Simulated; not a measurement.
Geometry relaxation of H2

The run: geometry relaxation of H2. Method and program: RKS PBE0-D4/def2-TZVP.

Figures and captions count atoms from 1; the log counts them from 0 in places.

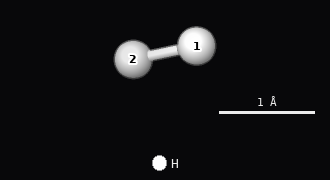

**Figure 1.** The starting structure (ball-and-stick view, seen at a tilt; atoms are numbered from 1 in the order of the input).

### Input file
```yaml
crystal:
  periodic: [false, false, false]
  atoms:
    - {symbol: H, position_ang: [-1.664650, -2.690987, -0.004842]}
    - {symbol: H, position_ang: [-1.125271, -2.174928, 0.034766]}
basis:
  gaussian: {orbitals: def2-TZVP}
hamiltonian: {xc: pbe0, dispersion: d4}
relax: {f_tol: 0.005, max_steps: 200}
```

Machine: 8 threads of Intel Xeon @ 2.50GHz, 180 GiB of memory available, shared host.

Launched with:
```bash
dft run in.yaml --threads 8 --pin off --events-out ev --progress --plain --max-ram 19148MiB
```

### Output
```
Functional definition: PBE0
  name "PBE0"
  cite "Adamo & Barone, J. Chem. Phys. 110, 6158 (1999) doi:10.1063/1.478522"
  cite "Perdew, Burke & Ernzerhof, Phys. Rev. Lett. 77, 3865 (1996) doi:10.1103/PhysRevLett.77.3865"
  parent pbe
  parameter a = 0.25
  parameter kappa = 0.804
  parameter beta = 0.06672455060314922
  exchange = (1 - a)*pbe_x(kappa = kappa, mu = beta*pi^2/3) + a*exact_x
  correlation = pbe_c(beta = beta)
88 factors; their error is unknown
mean field evaluation 1: about -31.7047 eV, gradient 5.0e0 eV
mean field evaluation 2: about -31.7888 eV, gradient 7.3e-1 eV
mean field evaluation 4: about -31.7886 eV, gradient 6.0e-2 eV
mean field evaluation 8: about -31.7886 eV, gradient 1.7e-5 eV
mean field -31.78861583 eV, -1.1682100847 hartree, gradient 1.7e-5 eV, S^2 0.000000; 0 other end points of the search recorded, 0 dependent functions left out
the calculation of the forces begins
reference -31.78863170 eV, -1.1682106680 hartree; 1, 1 occupied and 11, 11 virtual orbitals, 88 factors
relax step   1: F+E_penalty+E_count = -31.79022285 eV  Δ(F+E_penalty+E_count) = +0.000e0 eV  max|allowed force component| = 3.691e-2 eV/Å  Δτ_max = 0.0000 Å  (15 SCF iters, accepted)
these checks for a lower state are left out or cut short: starts, cluster_reference, orbital_swaps, neighbouring_geometries, increment
88 factors; their error is unknown
mean field evaluation 16: about -31.7887 eV, gradient 6.1e-6 eV
mean field -31.78865273 eV, -1.1682114406 hartree, gradient 6.1e-6 eV, S^2 0.000000; 0 other end points of the search recorded, 0 dependent functions left out
the calculation of the forces begins
reference -31.78866859 eV, -1.1682120236 hartree; 1, 1 occupied and 11, 11 virtual orbitals, 88 factors
relax step   2: F+E_penalty+E_count = -31.79025928 eV  Δ(F+E_penalty+E_count) = -3.642e-5 eV  max|allowed force component| = 8.719e-4 eV/Å  Δτ_max = 0.0007 Å  (14 SCF iters, accepted)
88 factors; their error is unknown
mean field -31.78865273 eV, -1.1682114406 hartree, gradient 6.1e-6 eV, S^2 0.000000; 1 other end points of the search recorded, 0 dependent functions left out
the calculation of the forces begins
reference -31.78866859 eV, -1.1682120236 hartree; 1, 1 occupied and 11, 11 virtual orbitals, 88 factors
Total energy: -31.79027514 eV, -1.1682710632 hartree
Atom 0 at    -1.664149    -2.690507    -0.004805 Å, force     0.000872     0.000834     0.000064 eV/Å
Atom 1 at    -1.125772    -2.175408     0.034729 Å, force    -0.000872    -0.000834    -0.000064 eV/Å
Dipole moment:    -0.000000    -0.000000    -0.000000 e Å
```

### Trajectory as extended XYZ (Å, eV, eV/Å), 2 frames, from step=1 to step=2
```
2
Properties=species:S:1:pos:R:3:forces:R:3 step=1 energy=-31.79022
H    -1.6646   -2.6910   -0.0048    0.0369   0.0353   0.0027
H    -1.1253   -2.1749    0.0348   -0.0369  -0.0353  -0.0027
2
Properties=species:S:1:pos:R:3:forces:R:3 step=2 energy=-31.79026
H    -1.6641   -2.6905   -0.0048    0.0009   0.0008   0.0001
H    -1.1258   -2.1754    0.0347   -0.0009  -0.0008  -0.0001
```

### Summary

| quantity | value |
| --- | --- |
| outcome | converged |
| total energy | −31.7903 eV |
| mean-field energy | −31.7887 eV |
| dispersion energy | −0.0016 eV |
| SCF solution under orbital rotations | stable |
| largest force (length of the vector) at the end | 0.001 eV/Å |
| dipole moment | 0.00 D |
| peak memory | 0.54 GiB |

The PBE0-D4/def2-TZVP relaxation behind this (2 atoms in its input) took 0.3 s (wall time) on 8 threads of Intel Xeon at 2.5 GHz. The machine was shared, so the time is rough. The program was a development build.
